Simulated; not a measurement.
**Run report: ScGa3, field-gradient calculation**

- system: ScGa3 (Pm-3m, 4 atoms in the cell)
- method: DFT PBE, scalar-relativistic, plane waves, PAW, no spin polarisation

The structure derives from an entry of the Crystallography Open Database. Figures and captions count atoms from 1; the log counts them from 0 in places.

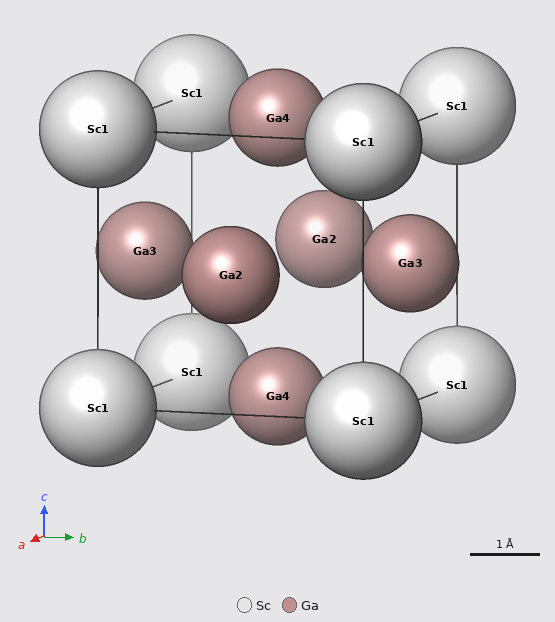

The input geometry (spheres-only view of the cell of the calculation, seen slightly off an axis; atoms are numbered from 1 in the order of the input).

The input:
```yaml
crystal:
  lattice:
    - [4.095, 0.0, 0.0]
    - [0.0, 4.095, 0.0]
    - [0.0, 0.0, 4.095]
  atoms:
    - { symbol: Sc, position: [0.0, 0.0, 0.0] }
    - { symbol: Ga, position: [0.0, 0.5, 0.5] }
    - { symbol: Ga, position: [0.5, 0.0, 0.5] }
    - { symbol: Ga, position: [0.5, 0.5, 0.0] }
basis:
  ecutwfc: 420
  ecutrho_ratio: 4
kpoints:
  mp_grid: { grid: [10, 10, 10] }
hamiltonian:
  xc: pbe
scf:
  occupations: { method: gaussian, width: 0.05 }
output:
  forces: true
  stress: true
  eigenvalues: true
  populations: true
  efg:
    contact_densities: true
    quadrupole_moments_barn: { Sc: -0.22, Ga: 0.107 }
```

Launched with:
```bash
dft run input.yaml --threads 2 --pin off --max-ram 5120MiB --backend cpu --events-out ev --progress --plain --runs-dir out
```

The program's output:
```
Engine: dft, aarch64-unknown-linux-gnu
Pseudopotentials: kind: paw
Pseudopotential: Sc, paw, valence charge 11, recommended cutoff 420 eV (normal), Sc.paw
Pseudopotential: Ga, paw, valence charge 13, recommended cutoff 420 eV (normal), Ga.paw
Functional definition: PBE
  parameter kappa = 0.804
  parameter beta = 0.06672455060314922
  exchange = pbe_x(kappa = kappa, mu = beta*pi^2/3)
  correlation = pbe_c(beta = beta)
Crystal: 4 atoms, lattice volume = 68.669 Å³
Basis set: ecut = 420 eV, 1357 PW (Γ), exchange–correlation on 60×60×60 points (8 copies of the dense FFT grid, shifted against one another)
Bands: 30, of which v1, the nominal top of the filled ones, is band 25 counted from 1 (24 counted from 0)
Symmetry: 48 space group operations
Space group: Pm-3m (ITA 221), of the structure as read, at distance tolerance 4.1e-5 Å
k-points: 56 of 1000
Non-local potential: Sc, projectors of the file, l = 0: 3, l = 1: 2, l = 2: 3, l = 3: 1
Non-local potential: Ga, projectors of the file, l = 0: 2, l = 1: 2, l = 2: 3, l = 3: 1
PAW form: soft (Blöchl's): semilocal exchange-correlation on the pseudo side does not see the compensation charge
PAW one-centre angular grid: Sc, 590 points (default); XC on 64 Gauss nodes
PAW one-centre angular grid: Ga, 590 points (default); XC on 64 Gauss nodes
Initial density: superposition of atomic densities (neutral atoms: chi_scale 0, normalization atom), corrected by the library's trained network
Initial wavefunctions: pseudopotential atomic-orbital guess
Functional: x = pbe(κ = 0.804, μ = 0.2195149727645171), c = pbe(β = 0.06672455060314922)
SCF iter   1: F=—  HF=-13486.851331 eV  |F-HF|=—  |Δ(HF+E_count)|=         —  Δρ=3.20e-3  dr2=2.04e-2  ethr=1.77e-3  ⟨swp⟩=5.9  Hψ=6898  notcnv=0
preconditioner: auto → Resta (q_TF=auto, 2.588 Å⁻¹)  ε∞=4.8  [insulator: Δε(μ)=0.094 eV  Ē_g=15.892 eV  σ=0.050 eV  W_gap=0.76  n_scr=18 (ndim 8)  ℏωp=31.0 eV  f_vac=0.000  D(μ)=1.01/eV (n_scr^D=6)  ε∞_Penn≈4.8]
SCF iter   2: F=—  HF=-13486.847308 eV  |F-HF|=—  |Δ(HF+E_count)|=   4.02e-3  Δρ=1.50e-3  dr2=2.90e-3  ethr=4.08e-5  ⟨swp⟩=2.0  Hψ=2348  notcnv=0  defer=37
SCF iter   3: F=—  HF=-13486.846597 eV  |F-HF|=—  |Δ(HF+E_count)|=   7.11e-4  Δρ=6.53e-4  dr2=6.93e-4  ethr=5.80e-6  ⟨swp⟩=2.1  Hψ=2254  notcnv=0  defer=37
SCF iter   4: F=—  HF=-13486.846426 eV  |F-HF|=—  |Δ(HF+E_count)|=   1.70e-4  Δρ=1.72e-4  dr2=2.19e-5  ethr=1.39e-6  ⟨swp⟩=2.9  Hψ=2754  notcnv=0  defer=37
SCF iter   5: F=—  HF=-13486.846381 eV  |F-HF|=—  |Δ(HF+E_count)|=   4.54e-5  Δρ=9.58e-5  dr2=4.04e-6  ethr=4.38e-8  ⟨swp⟩=2.0  Hψ=2818  notcnv=0  defer=37
SCF iter   6: F=—  HF=-13486.846381 eV  |F-HF|=—  |Δ(HF+E_count)|=   1.13e-7  Δρ=2.23e-5  dr2=2.58e-7  ethr=8.08e-9  ⟨swp⟩=2.6  Hψ=2848  notcnv=0  defer=37
SCF iter   7: F=-13486.846381 eV  HF=-13486.846381 eV  |F-HF|=4.91e-9  |Δ(HF+E_count)|=   6.57e-8  Δρ=3.24e-6  dr2=9.06e-9  ethr=2.00e-10  ⟨swp⟩=6.6  Hψ=6440  notcnv=0
SCF 1 converged in 7 iterations: F = -13486.846381 eV  dr2 = 9.06e-9
  greatest PAW one-centre occupation: 0.998 electrons in one spin orbital (limit 2), on the Sc atom at site 0 (counted from 0), in its partial waves of l = 0
```

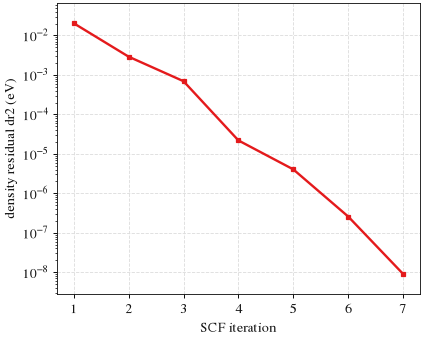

Convergence of the self-consistent field: density residual dr2 against the SCF iteration. The residual falls at every step.

```
SCF converged after 7 iterations
Free energy (F): -13486.846381 eV
Harris-Foulkes:  -13486.846381 eV  (|F-HF|=4.91e-9)
Internal energy: -13486.844813 eV  (E = F + TS)
E sigma→0 (E₀):  -13486.845597 eV
Entropy (-TS):   -0.001568 eV (-0.392 meV/atom)
Fermi energy:    11.941289 eV
--- Per-component energies (eV) ---
  E_band       = -168.400672
  E_kinetic    = 611.842196
  E_local      = -5853.515489  (includes V_loc(G=0)·N_el)
  E_nonlocal   = 1351.541937
  E_hartree    = 2684.368225
  E_xc         = -315.192524
  E_vxc        = -307.709652  (∫ρ·V_xc dr)
  E_paw        = -6915.809815  (= ΣΔE_a)
  E_vpaw       = -1339.295551  (= ΣTr[D̂ρ^β])
  E_aug_tail   = -0.000382  (compensation charges beyond the density's cutoff)
  E_ewald      = -5050.078961
  E_smearing   = -0.001568  (= −TS)
  E_closure    = 0.000000  (closes the sum)
  Σ components = -13486.846381   (vs F -13486.846381, Δ=0.00e0)
--- Forces (eV/Å), atoms counted from 1 ---
  atom   1  Sc    -0.00000000     0.00000000     0.00000000
  atom   2  Ga     0.00000000    -0.00000000     0.00000000
  atom   3  Ga     0.00000000    -0.00000000     0.00000000
  atom   4  Ga     0.00000000    -0.00000000    -0.00000000
  max |Σ_I F_I| component: 8.65e-29 eV/Å
--- Stress (GPa, compression-positive) ---
        1.331014       0.000000       0.000000
        0.000000       1.331014       0.000000
        0.000000       0.000000       1.331014
  P = ⅓ Tr σ = 1.3310 GPa (13.310 kbar)
--- PAW observables at the nuclei: V_zz in 10²¹ V/m², potentials from the cell's mean, atoms counted from 1 ---
  atom   1  Sc V_zz =    +0.000000   η = 0.0000   by run symmetry: forbidden   C_q = -0.0000 MHz
            electrostatic potential = -2372.362675 V   contact ρ = 48553.841414 e/Å³
  atom   2  Ga V_zz =    +6.428359   η = 0.0000   by run symmetry: allowed   C_q = +16.6318 MHz
            electrostatic potential = -4134.966246 V   contact ρ = 187429.851801 e/Å³
  atom   3  Ga V_zz =    +6.428359   η = 0.0000   by run symmetry: allowed   C_q = +16.6318 MHz
            electrostatic potential = -4134.966246 V   contact ρ = 187429.851801 e/Å³
  atom   4  Ga V_zz =    +6.428359   η = 0.0000   by run symmetry: allowed   C_q = +16.6318 MHz
            electrostatic potential = -4134.966246 V   contact ρ = 187429.851801 e/Å³
--- Band table (eV; the first three rows and the last of 56) ---
  k-point 0: bands = ["-37.4190", "-16.0976", "-16.0976", "-16.0976", "-3.2372", "-3.2115", "-3.2115", "-3.2115", "-3.0787", "-3.0787", "-2.9428", "-2.9428", "-2.9428", "-2.8842", "-2.8842", "-2.7663", "-2.7575", "-2.7575", "-2.7575", "0.9479", "8.7248", "8.7248", "9.9274", "9.9274", "9.9274", "13.6236", "13.6236", "13.6236", "14.9321", "15.3929"]
  k-point 1: bands = ["-37.4189", "-16.1007", "-16.0975", "-16.0975", "-3.2287", "-3.2089", "-3.2020", "-3.2020", "-3.0758", "-3.0709", "-2.9451", "-2.9421", "-2.9421", "-2.8899", "-2.8841", "-2.7716", "-2.7694", "-2.7694", "-2.7575", "1.0406", "7.9212", "8.8018", "9.9597", "9.9597", "10.5750", "13.5425", "13.5425", "13.6334", "14.7261", "15.1692"]
  k-point 2: bands = ["-37.4185", "-16.1088", "-16.0972", "-16.0972", "-3.2047", "-3.2022", "-3.1742", "-3.1742", "-3.0679", "-3.0488", "-2.9515", "-2.9405", "-2.9405", "-2.9069", "-2.8837", "-2.8033", "-2.8033", "-2.7869", "-2.7575", "1.3166", "6.6928", "9.0335", "10.0423", "10.0423", "11.4292", "13.3880", "13.3880", "13.6236", "13.6592", "15.2994"]
  k-point 55: bands = ["-37.4156", "-16.1196", "-16.1196", "-16.1196", "-3.1364", "-3.1364", "-3.1364", "-3.1247", "-3.0531", "-3.0531", "-3.0531", "-2.9413", "-2.9413", "-2.9413", "-2.9002", "-2.9002", "-2.7757", "-2.7757", "-2.7757", "6.2389", "6.2389", "6.2389", "7.3817", "8.8187", "8.8187", "8.8187", "14.2189", "14.4287", "14.4287", "15.5519"]
--- Löwdin populations: 4 sites ---
  site symbol       q [e]
     0     Sc     10.3464
     1     Ga     13.1946
     2     Ga     13.1946
     3     Ga     13.1946
  spilling = 0.001394 (of n_electrons = 50.000000)
```

File populations.tsv:
```
# site	symbol	l	j	q
# orbitals = lowdin
# n_electrons = 50.000000
# spilling = 0.001394
0	Sc	0_3S	-	1.918418
0	Sc	0_4S	-	0.311119
0	Sc	1_3P	-	5.977398
0	Sc	2_3D	-	2.139508
1	Ga	0_4S	-	1.161476
1	Ga	1_4P	-	2.049683
1	Ga	2_3D	-	9.983468
2	Ga	0_4S	-	1.161476
2	Ga	1_4P	-	2.049683
2	Ga	2_3D	-	9.983468
3	Ga	0_4S	-	1.161476
3	Ga	1_4P	-	2.049683
3	Ga	2_3D	-	9.983468
```

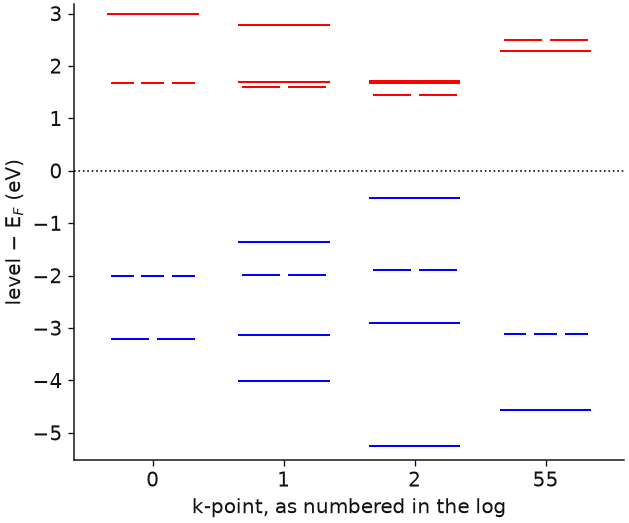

Kohn–Sham levels near the Fermi level (dotted) at the few k-points that the log prints; levels within 0.02 eV of each other stand side by side. The system is metallic on the full mesh.

Key numbers:

```tsv
quantity	value
outcome	converged
space group (tolerance 0.01 Å)	Pm-3m (221)
electrons treated	50
free energy	−13486.8464 eV
Fermi energy	11.941 eV
gap on the k-point mesh	none (metallic)
pressure	1.33 GPa
field gradient V_zz (10²¹ V/m²)	Sc 0.0000, Ga 6.43, Ga 6.43, Ga 6.43
largest force (length of the vector)	under 0.001 eV/Å
hardware	2 threads of Arm Neoverse V1, 24 GiB of memory available, shared host
wall time	5.3 s (CPU time 10 s)
peak memory	0.46 GiB
```
